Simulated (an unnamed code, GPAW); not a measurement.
**Second-order optical response of Sn2SeS (model structure)**

How strongly does Sn2SeS (model structure) double the frequency of light? The structure is a model built here, which may or may not match a known phase. The cell is first relaxed with the unnamed code.

Method: DFT, PBE, plane-wave PAW (GPAW data sets), scalar-relativistic, independent-particle second-harmonic generation, in GPAW 26.7.0.

### Step 1. Starting point

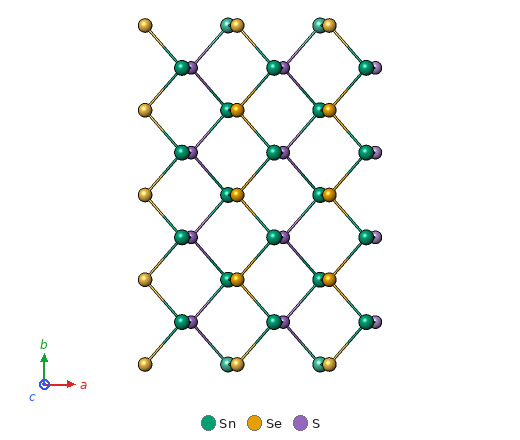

The starting structure, seen from above (tin teal, selenium orange, sulfur purple). 2×3×1 cells are drawn. Some periodic images of atoms are drawn too.

The cell holds 4 atoms: 2 Sn, 1 Se and 1 S. Cell: a = 4.454 Å, b = 4.097 Å, c = 29.813 Å, α = 90.0°, β = 90.0°, γ = 90.0°. The S of the upper face replaced by Se in a single layer of SnS. Vacuum lies along c. The height across the vacuum is the one that the program set for its solve, not the one typed.

### Step 2. Relaxation

Spectra hang on bond lengths, so the cell is first brought to its minimum.

This step: DFT, PBE, plane-wave PAW, default files, scalar-relativistic, relaxation (unnamed code).

File input.yaml:

```yaml
crystal:
  lattice:
    - [4.45389549, 0.0, 0.0]
    - [0.0, 4.09729611, 0.0]
    - [0.0, 0.0, 18.92544]
  atoms:
    - { symbol: Sn, position: [0.0, 0.0, 0.57942667] }
    - { symbol: Sn, position: [0.5, 0.5, 0.42057333] }
    - { symbol: Se, position: [0.5991, 0.5, 0.56130328] }
    - { symbol: S, position: [0.0991, 0.0, 0.43869672] }
  periodic: [true, true, false]
kpoints:
  mp_grid: { grid: [5, 6, 1] }
scf:
  occupations: { method: fermi_dirac, width: 0.05 }
hamiltonian:
  xc: pbe
output:
  forces: true
  stress: true
relax:
  f_tol: 0.02
  max_steps: 50
  cell: {}
```

Launch:

```console
> dft run input.yaml --threads 1 --pin off --max-ram 4096MiB --backend cpu --events-out ev --progress --plain --runs-dir out
```

Numbers of over 12 decimals in the logs are rounded to 6 here.

Output:

```text
[...]
F+E_penalty+E_count = -18421.14744499 eV   max|allowed force component| = 1.694e-2 eV/Å   (the final SCF, on the basis selected at the relaxed cell)
  cell:  # Å, volume = 552.8003 Å³
    - [4.458276, 0.0, 0]
    - [0.0, 4.159101, 0.0]
    - [0, 0.0, 29.812739]
  atoms:
    - { symbol: Sn, position: [0.025793, 0.0, 0.363615] }
    - { symbol: Sn, position: [0.490096, 0.500000, 0.269253] }
    - { symbol: Se, position: [0.587831, 0.500000, 0.359573] }
    - { symbol: S, position: [0.094480, 0.0, 0.277181] }
[key lines of the parts left out:]
SCF converged after 7 iterations
Free energy (F): -18421.147445 eV
Fermi energy:    -3.858879 eV
P = ½ c Tr σ = -0.0048 N/m
```

It took 1.8 min on 1 thread of Arm Neoverse V2, shared host; peak memory 0.62 GiB.

With the open boundary the program solves in a cell lengthened to 29.8 Å along the normal; volumes below are of that cell.

Relaxation path:

```
step  energy less that of the first step (eV)  largest force component (eV/Å)  volume (Å³)
   1                                   0.0000                          0.5027       544.05
   2                                  -0.0471                          0.3372       549.00
   3                                  -0.0654                          0.1292       551.49
   4                                  -0.0710                          0.0393       551.83
   5                                  -0.0720                          0.0196       552.10
   6                                  -0.0726                          0.0170       552.80
  7*                                  -0.0728                          0.0169       552.80
```

Relaxation steps marked * repeat the geometry before them on a plane-wave basis chosen anew for their cell, so energy and pressure can jump there.

The run keeps the 2 symmetry operations that it works with, so distortions that break them were not tested.

```
cell as run  before  after  change
      a (Å)   4.454  4.458  +0.1 %
      b (Å)   4.097  4.159  +1.5 %
```

The atoms that moved most (Å, along periodic axes as changes of fractional coordinates times the final cell, across vacuum about the mean position):

```
atom      dx     dy      dz  length
 Sn1   0.115  0.000  -0.126   0.170
 Se3  -0.050  0.000   0.097   0.109
 Sn2  -0.044  0.000   0.068   0.081
  S4  -0.021  0.000  -0.039   0.044
```

The relaxed structure:

```xyz
4
Lattice="4.4583 0.0000 0.0000 0.0000 4.1591 0.0000 0.0000 0.0000 29.8127" Properties=species:S:1:pos:R:3
Sn    0.1150    0.0000   10.8403
Sn    2.1850    2.0796    8.0272
Se    2.6207    2.0796   10.7198
S     0.4212    0.0000    8.2635
```

The relaxation ends with a largest force component of 0.017 eV/Å.

### Step 3. Ground state

First the ground state: is it a metal or has it a gap?

This step: DFT, PBE, plane-wave PAW (GPAW data sets), scalar-relativistic, ground state (GPAW 26.7.0).

The cell differs from the one that the last finished run ended in (c 29.813 → 18.925 Å).

File gs.py:

```python
from ase import Atoms
from ase.dft.bandgap import bandgap
from gpaw import GPAW, PW, FermiDirac

atoms = Atoms(['Sn', 'Sn', 'Se', 'S'],
              cell=[[4.458275579400, 0.000000000000, 0.000000000000],
                    [0.000000000000, 4.159101157900, 0.000000000000],
                    [0.000000000000, 0.000000000000, 18.925440000000]],
              scaled_positions=[[0.025792780100, 0.000000000000, 0.574322996200],
                                [0.490096369900, 0.500000000000, 0.425677003800],
                                [0.587831187800, 0.500000000000, 0.567955740500],
                                [0.094479662100, 0.000000000000, 0.438166856300]],
              pbc=[True, True, False])
atoms.calc = GPAW(mode=PW(400), xc='PBE', kpts={'size': (5, 6, 1), 'gamma': True},
                  occupations=FermiDirac(0.05), maxiter=150, txt='gs.txt')
print('energy (eV)', atoms.get_potential_energy())
print('Fermi level (eV)', atoms.calc.get_fermi_level())
print('valence electrons', atoms.calc.get_number_of_electrons())
print('gap (eV)', bandgap(atoms.calc, output=None)[0])
print('direct gap (eV)', bandgap(atoms.calc, direct=True, output=None)[0])
atoms.calc.write('gs.gpw')
```

Launch:

```console
> OMP_NUM_THREADS=1 python gs.py
```

Output:

```text
__  _  _
 | _ |_)|_||  |
 |__||  | ||/\| - 26.7.0

Versions:
  Python: 3.12.14
  ASE:    3.29.0
  Numpy:  2.5.5
  Scipy:  1.18.1
  Libxc:  7.0.0

Input parameters:
  mode=PW(ecut=400.0),
  kpts=MonkhorstPack(size=(5, 6, 1), gamma=True),
  maxiter=150,
  occupations=Occupations(name='fermi-dirac', width=0.05, fixmagmom=False),
  xc=XC(name='PBE')

Diagonalizing LCAO Hamiltonian
Converting LCAO to pw mode
[...]
|         24 |         2.757 |     0.000 |
|         25 |         3.173 |     0.000 |

Gap: 1.272 eV
Transition (v -> c):
  (s=0, k=8, n=19, [0.40, 0.00, 0.00]) -> (s=0, k=3, n=20, [0.00, 0.50, 0.00])
Direct/indirect transitions are different
Direct gap: 1.293 eV
Transition at: (s=0, k=8, n=19, [0.40, 0.00, 0.00])
vacuum-level: 2.987  # V

--- standard output ---
energy (eV) -17.000724
Fermi level (eV) -0.879713
valence electrons 40.0
gap (eV) 1.271759
direct gap (eV) 1.292709
[key lines of the parts left out:]
Converged in 10 steps
Free energy:     -17.000724
dipole moment: (-20.271360, -27.450882, -0.004654)  # |e|*Ang
```

This step gave:

```
energy                 : -17.00 eV
Fermi energy           : -0.8797 eV
gap on the k-mesh      : 1.272 eV
direct gap on the mesh : 1.293 eV
electrons              : 40
```

There is a gap, 1.27 eV on this mesh (points off the mesh can give less).

### Step 4. Momentum matrix elements

First the matrix elements, on the mesh without point-group folding.

This step: DFT, PBE, plane-wave PAW (GPAW data sets), scalar-relativistic, bands at fixed density, momentum matrix elements (GPAW 26.7.0).

File nlo.py:

```python
from ase.dft.bandgap import bandgap
from gpaw import GPAW, FermiDirac
from gpaw.nlopt.matrixel import make_nlodata

calc = GPAW('gs.gpw').fixed_density(kpts={'size': (12, 13, 1), 'gamma': True}, nbands=42, convergence={'bands': 36},
                                    occupations=FermiDirac(0.001), symmetry={'point_group': False, 'time_reversal': True}, txt='nlo.txt')
print('gap (eV)', bandgap(calc, output=None)[0])
print('direct gap (eV)', bandgap(calc, direct=True, output=None)[0])
print('top band over the Fermi level (eV)', min(calc.get_eigenvalues(kpt=k)[35] for k in range(len(calc.get_ibz_k_points()))) - calc.get_fermi_level())
calc.write('nlo.gpw', mode='all')
make_nlodata('nlo.gpw', ni=0, nf=36).write('mml.npz')
```

Launch:

```console
> OMP_NUM_THREADS=1 python nlo.py
```

Output:

```text
Diagonalizing LCAO Hamiltonian
Converting LCAO to pw mode
convergence criteria:
- Maximum integral of absolute [eigenst]ate change: 4e-08 eV^2 / valence electron
maximum number of iterations: 150

SCF iterations
|iter     |      energy | eigst |  dens |
|iter:   1||             | +2.59 |       |
|iter:   2||             | +1.20 |       |
|iter:   3||             | +0.65 |       |
[...]
|iter:  14||             | -6.60 |       |
|iter:  15||             | -7.13 |       |
|iter:  16||             | -7.54c|       |
SCF steps: 16
  __  _  _
 | _ |_)|_||  |
[...]
Versions:
  Python: 3.12.14
  ASE:    3.29.0
  Numpy:  2.5.5
  Scipy:  1.18.1
  Libxc:  7.0.0

Input parameters:
  mode=PW(ecut=400.0),
  convergence={'bands': 36},
  gpts=array([21, 20, 90]),
  kpts=MonkhorstPack(size=(12, 13, 1), gamma=True),
  maxiter=150,
  nbands=42,
  occupations=Occupations(name='fermi-dirac', width=0.001, fixmagmom=False),
  parallel={},
  symmetry=Symmetry(point_group=False),
  xc=XC(name='PBE')

--- standard output ---
gap (eV) 1.214094
direct gap (eV) 1.300875
top band over the Fermi level (eV) 7.733947
Calculating momentum matrix elements for spin channel 0.
```

Read-outs, printed or worked out from the files:

```
direct gap on the mesh : 1.301 eV
```

### Step 5. Second-harmonic generation

The second-order response, which needs sums over three bands.

This step: DFT, PBE, plane-wave PAW (GPAW data sets), scalar-relativistic, independent-particle second-harmonic generation (GPAW 26.7.0).

File shg.py:

```python
import numpy as np
from gpaw.mpi import world
from gpaw.nlopt.basic import NLOData
from gpaw.nlopt.shg import get_shg

nlodata = NLOData.load('mml.npz', comm=world)
w = np.linspace(0.05, 6, 121)
for pol in ['xxx', 'xxz', 'xyy', 'xzz']:
    x = get_shg(nlodata, freqs=w, eta=0.05, pol=pol, eshift=1.0, gauge='lg', out_name=f'shg_{pol}.npy')
    np.savetxt(f'shg_{pol}.txt', np.c_[w, x[1].real * 1e12, x[1].imag * 1e12], fmt='%.5g', header='eV, Re and Im chi(2) in pm/V')
```

Launch:

```console
> OMP_NUM_THREADS=1 python shg.py
```

Output:

```text

--- standard output ---
Calculating SHG spectrum (in 1 cores).
Calculation in the lg gauge for element xxx.

Calculating SHG spectrum (in 1 cores).
Calculation in the lg gauge for element xxz.

Calculating SHG spectrum (in 1 cores).
Calculation in the lg gauge for element xyy.

Calculating SHG spectrum (in 1 cores).
Calculation in the lg gauge for element xzz.
```

Read-outs, printed or worked out from the files:

| Quantity | Value |
| --- | --- |
| largest chi(2) component at low energy | 106.7 nm pm/V |
| largest chi(2) at a resonance | 2129 nm pm/V |

|χ(2)(−2ω;ω,ω)| against pump photon energy; values in nm pm/V:

```
pump photon energy (eV)   xxx   xxz   xyy   xzz
                    0.5  20.6  23.1   142  6.78
                    1.0  65.1  72.2   615  16.7
                    1.5   448   219   387  14.1
                    2.0   283  26.6   327  18.8
                    2.5   144  36.4   562  9.52
                    3.0   186  56.5   173  9.66
                    3.5  97.7  24.5   129  36.6
                    4.0   101  42.5   128  37.1
                    4.5   237  85.9   276  65.9
                    5.0  82.8  23.4  41.9  46.6
                    5.5  21.7  22.8  57.4   102
                    6.0  21.7  7.19  20.8  5.40
```

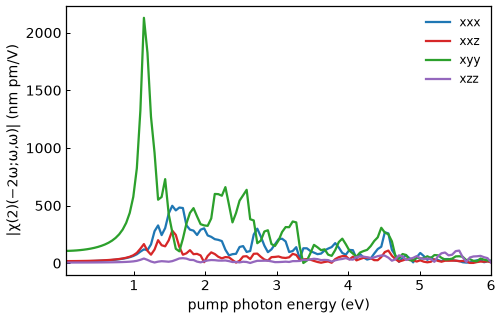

|χ(2)(−2ω;ω,ω)| against pump photon energy.

### Step 6. Shift current

The shift current is the intrinsic part of the bulk photovoltaic effect.

This step: DFT, PBE, plane-wave PAW (GPAW data sets), scalar-relativistic, independent-particle shift current (GPAW 26.7.0).

File shift.py:

```python
import numpy as np
from ase.units import Ha
from gpaw.mpi import world
from gpaw.nlopt.basic import NLOData
from gpaw.nlopt.shift import get_shift

nlodata = NLOData.load('mml.npz', comm=world)
w = np.linspace(0.0, 8, 121)
for pol in ['xxx', 'xxz', 'xyy', 'xzz']:
    x = get_shift(nlodata, freqs=w, eta=0.1, pol=pol, eshift=1.0 / Ha, Etol=0.01, out_name=f'shift_{pol}.npy')
    np.savetxt(f'shift_{pol}.txt', np.c_[w, x[1].real * 1e6], fmt='%.5g', header='eV, sigma in uA/V^2')
```

Launch:

```console
> OMP_NUM_THREADS=1 python shift.py
```

Output:

```text

--- standard output ---
Calculating shift current (in 1 cores).
Calculation for element xxx.

Calculating shift current (in 1 cores).
Calculation for element xxz.

Calculating shift current (in 1 cores).
Calculation for element xyy.

Calculating shift current (in 1 cores).
Calculation for element xzz.
```

Hardware: 1 thread.

This step gave:

* largest shift conductivity in size: 416.9 nm uA/V²

Table of shift-current conductivity by photon energy; values in nm uA/V²:

```
photon energy (eV)    xxx     xxz      xyy      xzz
               0.0      0       0        0        0
               0.5  0.189  -0.366  -0.0627  -0.0508
               1.0  0.479  -0.892   -0.179   -0.132
               1.5   1.15   -1.98   -0.505   -0.328
               2.0   3.64   -5.67    -1.88    -1.08
               2.5   31.5   -38.7    -22.4    -10.4
               3.0   45.0   -72.0    -32.7    -5.96
               3.5  -20.0   -43.0    -37.5     4.84
               4.0  -32.2   -6.84      107     3.17
               4.5  -5.08    9.25     20.9     2.28
               5.0  -4.18    10.0    -55.6     1.04
               5.5  -7.96    9.42    -4.13     1.14
               6.0  -5.54   -5.39     10.7     2.49
               6.5   2.24   -14.8     21.1     7.67
               7.0  -2.36   -8.89     22.6     11.0
               7.5  0.236   -4.13     19.0    -2.37
               8.0   1.16   -13.4     1.04     14.7
```

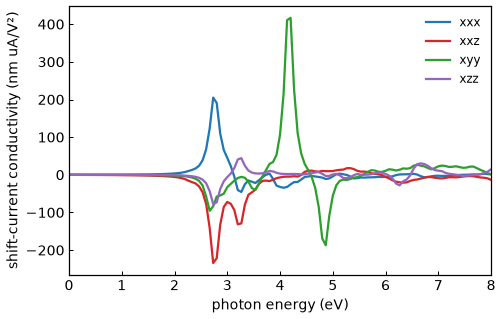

Shift-current conductivity against photon energy.

### Step 7. Broadening in the shift current, 0.2 eV

The broadening is typed; it stands in for lifetimes and for the finite mesh, and it sets peak heights.

File shift.py:

```python
import numpy as np
from ase.units import Ha
from gpaw.mpi import world
from gpaw.nlopt.basic import NLOData
from gpaw.nlopt.shift import get_shift

nlodata = NLOData.load('mml.npz', comm=world)
w = np.linspace(0.0, 8, 121)
for pol in ['xxx', 'xxz']:
    x = get_shift(nlodata, freqs=w, eta=0.2, pol=pol, eshift=1.0 / Ha, Etol=0.01, out_name=f'shift_{pol}.npy')
    np.savetxt(f'shift_{pol}.txt', np.c_[w, x[1].real * 1e6], fmt='%.5g', header='eV, sigma in uA/V^2')
```

Launch:

```console
> OMP_NUM_THREADS=1 python shift.py
```

Output:

```text

--- standard output ---
Calculating shift current (in 1 cores).
Calculation for element xxx.

Calculating shift current (in 1 cores).
Calculation for element xxz.
```

Read-outs, printed or worked out from the files:

| Property | Result |
| --- | --- |
| largest shift conductivity in size | 134.8 nm uA/V² |

The shift-current conductivity by photon energy; values in nm uA/V²:

```
photon energy (eV)     xxx    xxz
                 0       0      0
                 1   0.946  -1.76
                 2    6.83  -10.7
                 3    43.5  -88.4
                 4   -21.4  -10.7
                 5   -4.17   8.63
                 6   -4.50  -5.55
                 7   -2.57  -7.98
                 8  0.0974  -9.35
```

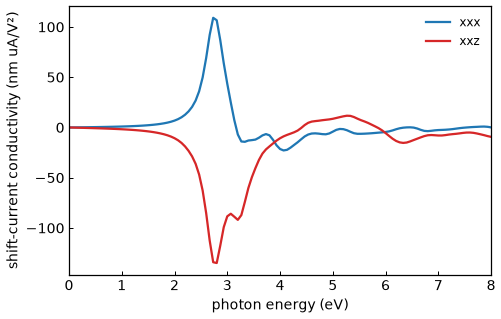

Shift-current conductivity, plotted against photon energy.

### Step 8. Results

```
largest chi(2) component at low energy (second-harmonic generation, xyy, scissors 1 eV)     : 107 nm pm/V
largest shift conductivity in size (shift current, scissors 1 eV)                           : 417 nm uA/V²
largest shift conductivity in size (broadening in the shift current, 0.2 eV, scissors 1 eV) : 135 nm uA/V²
```

What this shows: The largest component at low energy is 107 nm pm/V with a scissors shift of 1 eV; the highest resonance of the components run reaches 2129 nm pm/V on the program's fine grid, a height that hangs on mesh and broadening. Heights and fine structure depend on the k-mesh and the broadening typed. These are independent-particle sums without local fields or excitons; the scissors shift is typed, and χ(2) falls as the gap grows. The scripts print values over the cell's volume; the tables give them times the cell height, 1.89 nm. Besides steps told in other documents, this task had 2 steps that the program refused or didn't finish; those not told in a step above aren't shown.

[Machine, clock and banner lines and Python warnings are left out of the logs.]

[Logs are printed without paths, hosts, clocks, repeated set-up lines and the standing remarks that a program may print on its own settings, such as how far it seeks lower states.]

[Hosts, paths, dates, database ids (printed as entryN), source tags and the programs' standing remarks are cut or masked in the printed files.]
